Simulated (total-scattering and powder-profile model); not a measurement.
# ZnGeAs₂ on a powder diffractometer, simulated

ZnGeAs₂ (space group I4̄2d, No. 122); a = 5.670 Å and c = 11.150 Å. The scan is simulated, not measured: kinematic lines for neutrons of 1.594 Å (nuclear scattering alone), an instrument's peak width, crystallites of 200 nm, a background and counting noise; each point is the mean of two steps.

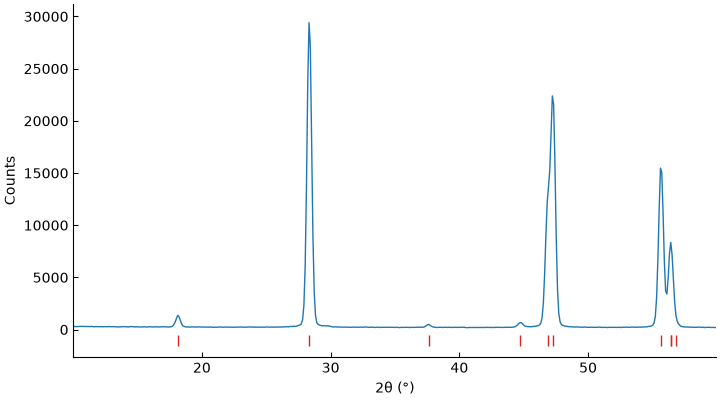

The ticks mark the lines that reach 0.4 % of the strongest. Of the six that reach 3 % of the strongest, five form maxima of their own and one merges with a neighbour. The highest peak, at 28.35°, is (112) with d = 3.255 Å.
